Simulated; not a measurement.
# CO2 with SbH3: superposition error and deformation

How much of this pair's binding is borrowed basis, and how much do the fragments pay to take the shapes they have in the pair?

Program: an electronic-structure code, Gaussian basis. Level of theory: PBE0-D4 structures, single points in def2-TZVPPD. These are calculated values, not measurements.

Levels: PBE-D4, revPBE-D4, BLYP-D4, r2SCAN-D4, B97M-V, PBE0-D4, B3LYP-D4, HSE06-D4, wB97X-V, wB97M-V, B2PLYP, Hartree-Fock, MP2, CCSD, CCSD(T).

Correlated methods freeze the cores. Filled d shells of the heavier atoms are correlated. Core potentials replace the inner electrons past krypton, and spin-orbit coupling is left out. B3LYP uses VWN-RPA correlation. B2PLYP carries no dispersion term here.

129 further runs of the same task are left out: 129 set aside as unsound or not needed. Runs told in other sessions of the task aren't counted.

### Step 1. The system as given

The relaxed pair: 7 atoms, charge 0, spin multiplicity 1.

Atoms are counted from 1 here; the program's logs count them from 0.

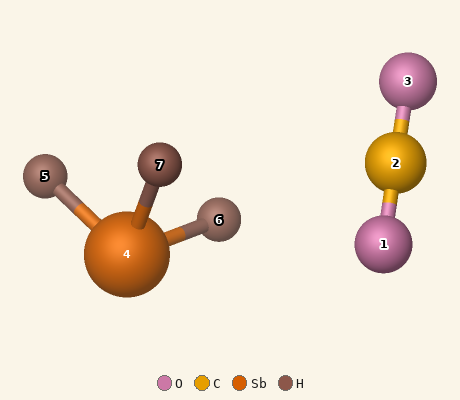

Start geometry, drawn with oxygen pink, carbon amber, antimony orange, hydrogen brown; atoms are numbered from 1 in the order of the file.

As a file:

```csv
atom,x (Å),y (Å),z (Å)
O1,-1.0935,-0.0577,-1.9058
C2,0.0461,-0.0524,-2.1096
O3,1.1833,-0.0472,-2.3159
Sb4,-0.7370,0.0369,1.7561
H5,0.5388,0.0782,2.8917
H6,0.0192,1.2427,0.8108
H7,0.0431,-1.2005,0.8728
```

Atoms 1 to 3 are fragment A (CO2), the rest fragment B (SbH3). From earlier runs, pair energy (eV) and counterpoise interaction (kJ/mol):

| method | E(pair) | interaction |
| --- | --- | --- |
| PBE-D4 | -11714.51059 | -6.00 |
| revPBE-D4 | -11720.27529 | -4.98 |
| BLYP-D4 | -11718.21305 | -5.17 |
| r2SCAN-D4 | -11720.01801 | -5.48 |
| B97M-V | -11718.88591 | -5.60 |
| PBE0-D4 | -11714.55715 | -5.58 |
| B3LYP-D4 | -11722.55083 | -5.66 |
| HSE06-D4 | -11714.26251 | -5.55 |
| wB97X-V | -11717.66325 | -5.55 |
| wB97M-V | -11717.26161 | -5.56 |
| B2PLYP | -11710.90672 | -1.63 |
| MP2 | -11691.94633 | -5.05 |
| CCSD(T) | -11693.02672 | -4.48 |

First each fragment is run alone in its own basis, frozen in the shape it has in the pair (a, b).

### Step 2. PBE-D4/def2-TZVPPD

a/in.yaml

```yaml
crystal:
  periodic: [false, false, false]
  atoms:
    - {symbol: O, position_ang: [-1.093512, -0.057732, -1.905807]}
    - {symbol: C, position_ang: [0.046079, -0.052447, -2.109563]}
    - {symbol: O, position_ang: [1.183311, -0.047176, -2.315939]}
basis:
  gaussian: {orbitals: "def2-TZVPPD.json"}
hamiltonian: {xc: pbe, dispersion: d4}
```

b/in.yaml

```yaml
crystal:
  periodic: [false, false, false]
  atoms:
    - {symbol: Sb, position_ang: [-0.737011, 0.036874, 1.756121]}
    - {symbol: H, position_ang: [0.538787, 0.078206, 2.891651]}
    - {symbol: H, position_ang: [0.019241, 1.242700, 0.810789]}
    - {symbol: H, position_ang: [0.043106, -1.200524, 0.872848]}
basis:
  gaussian: {orbitals: "def2-TZVPPD.json"}
hamiltonian: {xc: pbe, dispersion: d4}
```

The basis file named in the input lies beside it (Basis Set Exchange, JSON).

Each run has its own folder and the same command.

Run with:

```bash
$ dft run in.yaml --threads 4 --pin off --events-out ev --progress --plain --max-ram 9574MiB
```

a printed:

```text
Functional definition: PBE
  name "PBE"
  cite "Perdew, Burke & Ernzerhof, Phys. Rev. Lett. 77, 3865 (1996) doi:10.1103/PhysRevLett.77.3865"
  parent pbe
  parameter kappa = 0.804
  parameter beta = 0.06672455060314922
  exchange = pbe_x(kappa = kappa, mu = beta*pi^2/3)
  correlation = pbe_c(beta = beta)
542 factors; their error is unknown
mean field evaluation 1: about -5124.0793 eV, gradient 5.6e1 eV
mean field evaluation 2: about -5113.0469 eV, gradient 9.9e1 eV
mean field evaluation 4: about -5128.7802 eV, gradient 1.9e0 eV
mean field evaluation 8: about -5128.7863 eV, gradient 1.5e-1 eV
mean field -5128.78631284 eV, -188.4794205806 hartree, gradient 3.4e-5 eV, S^2 0.000000; 0 other end points of the search recorded, 0 dependent functions left out
reference -5128.78636128 eV, -188.4794223608 hartree; 11, 11 occupied and 106, 106 virtual orbitals, 542 factors
Total energy: -5128.81310272 eV, -188.4804050904 hartree
```

b printed, shortened:

```text
[... 4 set-up lines as earlier in the session ...]
[...]
590 factors; their error is unknown
[...]
mean field -6585.59204128 eV, -242.0160436424 hartree, gradient 1.1e-5 eV, S^2 0.000000; 0 other end points of the search recorded, 0 dependent functions left out
reference -6585.59207766 eV, -242.0160449794 hartree; 13, 13 occupied and 94, 94 virtual orbitals, 590 factors
Total energy: -6585.63393134 eV, -242.0175830739 hartree
```

Times: 0.2 s (a), 0.2 s (b) on 4 threads of AMD EPYC 9R45, shared host.

### Step 3. r2SCAN-D4/def2-TZVPPD

Each input of step 2 (a, b) changes in the same lines:

```diff
-hamiltonian: {xc: pbe, dispersion: d4}
+hamiltonian: {xc: r2scan, dispersion: d4}
```

The same command starts each run, in its folder.

Run with:

```bash
$ dft run in.yaml --threads 4 --pin off --events-out ev --progress --plain --max-ram 9574MiB
```

a printed, shortened:

```text
Functional definition: r2SCAN
  name "r2SCAN"
  cite "Furness, Kaplan, Ning, Perdew & Sun, J. Phys. Chem. Lett. 11, 8208 (2020) doi:10.1021/acs.jpclett.0c02405"
  cite "Furness, Kaplan, Ning, Perdew & Sun, J. Phys. Chem. Lett. 11, 9248 (2020) doi:10.1021/acs.jpclett.0c03077"
  parent r2scan
[...]
542 factors; their error is unknown
[...]
mean field -5131.52695092 eV, -188.5801371726 hartree, gradient 1.9e-5 eV, S^2 0.000000; 0 other end points of the search recorded, 0 dependent functions left out
reference -5131.52696778 eV, -188.5801377919 hartree; 11, 11 occupied and 106, 106 virtual orbitals, 542 factors
Total energy: -5131.53302482 eV, -188.5803603843 hartree
```

b printed, shortened:

```text
[... 5 set-up lines as earlier in the session ...]
[...]
590 factors; their error is unknown
[...]
mean field -6588.41740443 eV, -242.1198738231 hartree, gradient 2.1e-5 eV, S^2 0.000000; 0 other end points of the search recorded, 0 dependent functions left out
reference -6588.41741548 eV, -242.1198742291 hartree; 13, 13 occupied and 94, 94 virtual orbitals, 590 factors
Total energy: -6588.42633085 eV, -242.1202018630 hartree
```

Wall times: 0.35 s (a), 0.35 s (b) on 4 threads of AMD EPYC 9R45, shared host.

### Step 4. PBE0-D4/def2-TZVPPD

Each input of step 3 (a, b) changes in the same lines:

```diff
-hamiltonian: {xc: r2scan, dispersion: d4}
+hamiltonian: {xc: pbe0, dispersion: d4}
+output: {orbitals: {seedname: orbitals}}
```

The same command starts each run, in its folder.

Run with:

```bash
$ dft run in.yaml --threads 4 --pin off --events-out ev --progress --plain --max-ram 9574MiB
```

Log of a, shortened:

```text
Functional definition: PBE0
  name "PBE0"
  cite "Adamo & Barone, J. Chem. Phys. 110, 6158 (1999) doi:10.1063/1.478522"
[... 2 set-up lines as earlier in the session ...]
[...]
542 factors; their error is unknown
[...]
mean field -5128.45621400 eV, -188.4672896719 hartree, gradient 6.6e-5 eV, S^2 0.000000; 0 other end points of the search recorded, 0 dependent functions left out
reference -5128.45624834 eV, -188.4672909339 hartree; 11, 11 occupied and 106, 106 virtual orbitals, 542 factors
Total energy: -5128.47799978 eV, -188.4680902846 hartree
```

Log of b, shortened:

```text
[... 5 set-up lines as earlier in the session ...]
[...]
660 factors; their error is unknown
[...]
mean field -6585.98565605 eV, -242.0305087185 hartree, gradient 6.4e-5 eV, S^2 0.000000; 0 other end points of the search recorded, 0 dependent functions left out
reference -6585.98568280 eV, -242.0305097014 hartree; 13, 13 occupied and 94, 94 virtual orbitals, 660 factors
Total energy: -6586.02003036 eV, -242.0317719510 hartree
```

They took 0.25 s (a), 0.25 s (b) on 4 threads of AMD EPYC 9R45, shared host.

### Step 5. B3LYP-D4/def2-TZVPPD

Each input of step 4 (a, b) changes in the same lines:

```diff
-hamiltonian: {xc: pbe0, dispersion: d4}
-output: {orbitals: {seedname: orbitals}}
+hamiltonian: {xc: {name: B3LYP}, dispersion: d4}
```

The same command starts each run, in its folder.

Run with:

```bash
$ dft run in.yaml --threads 4 --pin off --events-out ev --progress --plain --max-ram 9574MiB
```

Output in a, shortened:

```text
Functional definition: B3LYP
  name "B3LYP"
  cite "Stephens, Devlin, Chabalowski & Frisch, J. Phys. Chem. 98, 11623 (1994) doi:10.1021/j100096a001"
  cite "Becke, Phys. Rev. A 38, 3098 (1988) doi:10.1103/PhysRevA.38.3098"
  cite "Lee, Yang & Parr, Phys. Rev. B 37, 785 (1988) doi:10.1103/PhysRevB.37.785"
  cite "Vosko, Wilk & Nusair, Can. J. Phys. 58, 1200 (1980) doi:10.1139/p80-159"
[...]
542 factors; their error is unknown
[...]
mean field -5133.99202694 eV, -188.6707270451 hartree, gradient 3.4e-5 eV, S^2 0.000000; 0 other end points of the search recorded, 0 dependent functions left out
reference -5133.99224909 eV, -188.6707352091 hartree; 11, 11 occupied and 106, 106 virtual orbitals, 542 factors
Total energy: -5134.03564081 eV, -188.6723298255 hartree
```

Log of b, shortened:

```text
[... 6 set-up lines as earlier in the session ...]
[...]
660 factors; their error is unknown
[...]
mean field -6588.38597638 eV, -242.1187188636 hartree, gradient 7.4e-5 eV, S^2 0.000000; 0 other end points of the search recorded, 0 dependent functions left out
reference -6588.38618496 eV, -242.1187265285 hartree; 13, 13 occupied and 94, 94 virtual orbitals, 660 factors
Total energy: -6588.45504994 eV, -242.1212572699 hartree
```

They took 0.25 s (a), 0.25 s (b) on 4 threads of AMD EPYC 9R45, shared host.

### Step 6. wB97X-V/def2-TZVPPD

The same edit goes into each in.yaml of step 5 (a, b):

```diff
-hamiltonian: {xc: {name: B3LYP}, dispersion: d4}
+hamiltonian: {xc: {name: wB97X-V}}
```

One command serves all of them, each in its own folder.

Run with:

```bash
$ dft run in.yaml --threads 4 --pin off --events-out ev --progress --plain --max-ram 9574MiB
```

Log of a, shortened:

```text
Functional definition: wB97X-V
  name "wB97X-V"
  cite "Mardirossian & Head-Gordon, Phys. Chem. Chem. Phys. 16, 9904 (2014) doi:10.1039/C3CP54374A"
  cite "Becke, J. Chem. Phys. 107, 8554 (1997) doi:10.1063/1.475007"
  cite "Vydrov & Van Voorhis, J. Chem. Phys. 133, 244103 (2010) doi:10.1063/1.3521275"
[...]
      + integral(e_c_pw_opposite_spin*poly(b97_u_opposite, cos0, cos1)) + vv10(b, c)
542 factors; their error is unknown
151 factors; integrals over basis functions are off by at most 6.4e-5 eV
[...]
mean field -5132.21245729 eV, -188.6053290668 hartree, gradient 1.5e-5 eV, S^2 0.000000; 0 other end points of the search recorded, 0 dependent functions left out
reference -5132.21245505 eV, -188.6053289845 hartree; 11, 11 occupied and 106, 106 virtual orbitals, 542 factors
Total energy: -5132.21245505 eV, -188.6053289845 hartree
```

Output in b, shortened:

```text
[... 5 set-up lines as earlier in the session ...]
[...]
      + integral(e_c_pw_opposite_spin*poly(b97_u_opposite, cos0, cos1)) + vv10(b, c)
647 factors; their error is unknown
188 factors; integrals over basis functions are off by at most 2.3e-5 eV
[...]
mean field -6585.39201444 eV, -242.0086927918 hartree, gradient 6.3e-5 eV, S^2 0.000000; 0 other end points of the search recorded, 0 dependent functions left out
reference -6585.39201266 eV, -242.0086927262 hartree; 13, 13 occupied and 94, 94 virtual orbitals, 647 factors
Total energy: -6585.39201266 eV, -242.0086927262 hartree
```

They took 0.55 s (a), 0.65 s (b) on 4 threads of AMD EPYC 9R45, shared host.

### Step 7. wB97M-V/def2-TZVPPD

The same edit goes into each in.yaml of step 6 (a, b):

```diff
-hamiltonian: {xc: {name: wB97X-V}}
+hamiltonian: {xc: {name: wB97M-V}}
```

One command serves all of them, each in its own folder.

Run with:

```bash
$ dft run in.yaml --threads 4 --pin off --events-out ev --progress --plain --max-ram 9574MiB
```

a printed, shortened:

```text
Functional definition: wB97M-V
  name "wB97M-V"
  cite "Mardirossian & Head-Gordon, J. Chem. Phys. 144, 214110 (2016) doi:10.1063/1.4952647"
[... 2 set-up lines as earlier in the session ...]
  # Of w^i u^j: cxij and so on, Table III.
[...]
  gx(w, u) = 1 - cx + cx01*u + cx10*w
[...]
      + integral(e_c_pw_mod_opposite_spin*gos(b97_w_opposite, b97_u_opposite)) + vv10(b, c)
542 factors; their error is unknown
151 factors; integrals over basis functions are off by at most 6.4e-5 eV
[...]
mean field -5132.72883995 eV, -188.6243057798 hartree, gradient 1.1e-5 eV, S^2 0.000000; 0 other end points of the search recorded, 0 dependent functions left out
reference -5132.72889792 eV, -188.6243079100 hartree; 11, 11 occupied and 106, 106 virtual orbitals, 542 factors
Total energy: -5132.72889792 eV, -188.6243079100 hartree
```

Output in b, shortened:

```text
[... 5 set-up lines as earlier in the session ...]
  # Of w^i u^j: cxij and so on, Table III.
[...]
  gx(w, u) = 1 - cx + cx01*u + cx10*w
[...]
      + integral(e_c_pw_mod_opposite_spin*gos(b97_w_opposite, b97_u_opposite)) + vv10(b, c)
640 factors; their error is unknown
188 factors; integrals over basis functions are off by at most 2.3e-5 eV
[...]
mean field -6584.47350566 eV, -241.9749382166 hartree, gradient 3.6e-5 eV, S^2 0.000000; 0 other end points of the search recorded, 0 dependent functions left out
reference -6584.47355002 eV, -241.9749398466 hartree; 13, 13 occupied and 94, 94 virtual orbitals, 640 factors
Total energy: -6584.47355002 eV, -241.9749398466 hartree
```

They took 0.6 s (a), 0.65 s (b) on 4 threads of AMD EPYC 9R45, shared host.

### Step 8. B2PLYP/def2-TZVPPD

The same edit goes into each in.yaml of step 7 (a, b):

```diff
-hamiltonian: {xc: {name: wB97M-V}}
+hamiltonian: {xc: {name: B2PLYP}}
```

One command serves all of them, each in its own folder.

Run with:

```bash
$ dft run in.yaml --threads 4 --pin off --events-out ev --progress --plain --max-ram 9574MiB
```

a printed, shortened:

```text
Functional definition: B2PLYP
  name "B2PLYP"
  cite "Grimme, J. Chem. Phys. 124, 034108 (2006) doi:10.1063/1.2148954"
[... 2 set-up lines as earlier in the session ...]
[...]
741 factors; integrals over basis functions are off by at most 8.6e-4 eV
[...]
mean field -5125.35465485 eV, -188.3533094755 hartree, gradient 5.6e-6 eV, S^2 0.000000; 0 other end points of the search recorded, 0 dependent functions left out
3 core orbitals not correlated: weight in the atoms' cores, before any rotation towards them, 1.000 or more for the frozen orbitals, at most 0.000 for the correlated occupied ones
reference -5125.35478755 eV, -188.3533143523 hartree; 8, 8 occupied and 106, 106 virtual orbitals, 741 factors
second order -20.07281435 eV of doubles, -0.00000000 eV of singles
Total energy: -5130.77444743 eV, -188.5524831791 hartree
```

b printed, shortened:

```text
[... 5 set-up lines as earlier in the session ...]
[...]
765 factors; integrals over basis functions are off by at most 6.0e-4 eV
[...]
mean field -6576.87426118 eV, -241.6956711330 hartree, gradient 1.0e-6 eV, S^2 0.000000; 0 other end points of the search recorded, 0 dependent functions left out
4 core orbitals not correlated: weight in the atoms' cores, before any rotation towards them, 1.000 or more for the frozen orbitals, at most 0.000 for the correlated occupied ones
reference -6576.87439188 eV, -241.6956759360 hartree; 9, 9 occupied and 94, 94 virtual orbitals, 765 factors
second order -11.97290248 eV of doubles, -0.00000000 eV of singles
Total energy: -6580.10707555 eV, -241.8144748697 hartree
```

They took 0.4 s (a), 0.45 s (b) on 4 threads of AMD EPYC 9R45, shared host.

### Step 9. BLYP-D4/def2-TZVPPD

Each input of step 8 (a, b) changes in the same lines:

```diff
-hamiltonian: {xc: {name: B2PLYP}}
+hamiltonian: {xc: {name: BLYP}, dispersion: d4}
```

Each run has its own folder and the same command.

Run with:

```bash
$ dft run in.yaml --threads 4 --pin off --events-out ev --progress --plain --max-ram 9574MiB
```

Output in a, shortened:

```text
Functional definition: BLYP
  name "BLYP"
[... 2 set-up lines as earlier in the session ...]
[...]
542 factors; their error is unknown
[...]
mean field -5133.55966374 eV, -188.6548379906 hartree, gradient 3.8e-5 eV, S^2 0.000000; 0 other end points of the search recorded, 0 dependent functions left out
reference -5133.55996394 eV, -188.6548490227 hartree; 11, 11 occupied and 106, 106 virtual orbitals, 542 factors
Total energy: -5133.62315007 eV, -188.6571710704 hartree
```

b printed, shortened:

```text
[... 4 set-up lines as earlier in the session ...]
[...]
590 factors; their error is unknown
[...]
mean field -6584.43813778 eV, -241.9736384709 hartree, gradient 2.4e-5 eV, S^2 0.000000; 0 other end points of the search recorded, 0 dependent functions left out
reference -6584.43842023 eV, -241.9736488509 hartree; 13, 13 occupied and 94, 94 virtual orbitals, 590 factors
Total energy: -6584.53462232 eV, -241.9771842123 hartree
```

They took 0.25 s (a), 0.25 s (b) on 4 threads of AMD EPYC 9R45, shared host.

### Step 10. revPBE-D4/def2-TZVPPD

The same edit goes into each in.yaml of step 9 (a, b):

```diff
-hamiltonian: {xc: {name: BLYP}, dispersion: d4}
+hamiltonian: {xc: {name: revPBE}, dispersion: d4}
```

The same command starts each run, in its folder.

Run with:

```bash
$ dft run in.yaml --threads 4 --pin off --events-out ev --progress --plain --max-ram 9574MiB
```

Output in a, shortened:

```text
Functional definition: revPBE
  name "revPBE"
  cite "Zhang & Yang, Phys. Rev. Lett. 80, 890 (1998) doi:10.1103/PhysRevLett.80.890"
[... 1 set-up line as earlier in the session ...]
[...]
542 factors; their error is unknown
[...]
mean field -5132.71188249 eV, -188.6236826046 hartree, gradient 3.3e-5 eV, S^2 0.000000; 0 other end points of the search recorded, 0 dependent functions left out
reference -5132.71194175 eV, -188.6236847821 hartree; 11, 11 occupied and 106, 106 virtual orbitals, 542 factors
Total energy: -5132.81686024 eV, -188.6275404654 hartree
```

Log of b, shortened:

```text
[... 4 set-up lines as earlier in the session ...]
[...]
590 factors; their error is unknown
[...]
mean field -6587.26738974 eV, -242.0776115629 hartree, gradient 2.6e-5 eV, S^2 0.000000; 0 other end points of the search recorded, 0 dependent functions left out
reference -6587.26743609 eV, -242.0776132662 hartree; 13, 13 occupied and 94, 94 virtual orbitals, 590 factors
Total energy: -6587.40540878 eV, -242.0826836689 hartree
```

Times: 0.25 s (a), 0.2 s (b) on 4 threads of AMD EPYC 9R45, shared host.

### Step 11. B97M-V/def2-TZVPPD

The same edit goes into each in.yaml of step 10 (a, b):

```diff
-hamiltonian: {xc: {name: revPBE}, dispersion: d4}
+hamiltonian: {xc: {name: B97M-V}}
```

One command serves all of them, each in its own folder.

Run with:

```bash
$ dft run in.yaml --threads 4 --pin off --events-out ev --progress --plain --max-ram 9574MiB
```

Log of a, shortened:

```text
Functional definition: B97M-V
  name "B97M-V"
  cite "Mardirossian & Head-Gordon, J. Chem. Phys. 142, 074111 (2015) doi:10.1063/1.4907719"
[... 2 set-up lines as earlier in the session ...]
  # Of w^i u^j: cxij and so on, Table III.
[...]
  gx(w, u) = cx00 + cx01*u + cx02*u^2 + (cx10 + cx11*u)*w
[...]
  gos(w, u) = cos00 + cos01*u + cos03*u^3 + cos10*w + cos32*w^3*u^2
[...]
      + integral(e_c_pw_mod_opposite_spin*gos(b97_w_opposite, b97_u_opposite)) + vv10(b, c)
542 factors; their error is unknown
[...]
mean field -5132.82954045 eV, -188.6280064546 hartree, gradient 2.2e-5 eV, S^2 0.000000; 0 other end points of the search recorded, 0 dependent functions left out
reference -5132.82960466 eV, -188.6280088144 hartree; 11, 11 occupied and 106, 106 virtual orbitals, 542 factors
Total energy: -5132.82960466 eV, -188.6280088144 hartree
```

Output in b, shortened:

```text
[... 5 set-up lines as earlier in the session ...]
  # Of w^i u^j: cxij and so on, Table III.
[...]
  gx(w, u) = cx00 + cx01*u + cx02*u^2 + (cx10 + cx11*u)*w
[...]
  gos(w, u) = cos00 + cos01*u + cos03*u^3 + cos10*w + cos32*w^3*u^2
[...]
      + integral(e_c_pw_mod_opposite_spin*gos(b97_w_opposite, b97_u_opposite)) + vv10(b, c)
590 factors; their error is unknown
[...]
mean field -6585.99706113 eV, -242.0309278474 hartree, gradient 2.8e-5 eV, S^2 0.000000; 0 other end points of the search recorded, 0 dependent functions left out
reference -6585.99711392 eV, -242.0309297875 hartree; 13, 13 occupied and 94, 94 virtual orbitals, 590 factors
Total energy: -6585.99711392 eV, -242.0309297875 hartree
```

They took 0.5 s (a), 0.65 s (b) on 4 threads of AMD EPYC 9R45, shared host.

### Step 12. HSE06-D4/def2-TZVPPD

The same edit goes into each in.yaml of step 11 (a, b):

```diff
-hamiltonian: {xc: {name: B97M-V}}
+hamiltonian: {xc: hse06, dispersion: d4}
```

The same command starts each run, in its folder.

Run with:

```bash
$ dft run in.yaml --threads 4 --pin off --events-out ev --progress --plain --max-ram 9574MiB
```

a printed, shortened:

```text
Functional definition: HSE06
  name "HSE06"
  cite "Heyd, Scuseria & Ernzerhof, J. Chem. Phys. 118, 8207 (2003) doi:10.1063/1.1564060"
  cite "Krukau, Vydrov, Izmaylov & Scuseria, J. Chem. Phys. 125, 224106 (2006) doi:10.1063/1.2404663"
  cite "Heyd & Scuseria, J. Chem. Phys. 120, 7274 (2004) doi:10.1063/1.1668634"
  cite "Ernzerhof & Perdew, J. Chem. Phys. 109, 3313 (1998) doi:10.1063/1.476928"
[...]
542 factors; their error is unknown
38 factors; integrals over basis functions are off by at most 1.9e-4 eV
[...]
mean field -5128.23341910 eV, -188.4591021105 hartree, gradient 8.0e-5 eV, S^2 0.000000; 0 other end points of the search recorded, 0 dependent functions left out
reference -5128.23346404 eV, -188.4591037620 hartree; 11, 11 occupied and 106, 106 virtual orbitals, 542 factors
Total energy: -5128.25333077 eV, -188.4598338509 hartree
```

Log of b, shortened:

```text
[... 6 set-up lines as earlier in the session ...]
[...]
660 factors; their error is unknown
59 factors; integrals over basis functions are off by at most 8.0e-6 eV
[...]
mean field -6585.91857299 eV, -242.0280434613 hartree, gradient 1.2e-5 eV, S^2 0.000000; 0 other end points of the search recorded, 0 dependent functions left out
reference -6585.91860854 eV, -242.0280447679 hartree; 13, 13 occupied and 94, 94 virtual orbitals, 660 factors
Total energy: -6585.95044158 eV, -242.0292146105 hartree
```

Wall times: 0.3 s (a), 0.25 s (b) on 4 threads of AMD EPYC 9R45, shared host.

(Part 1 of 3 ends here.)
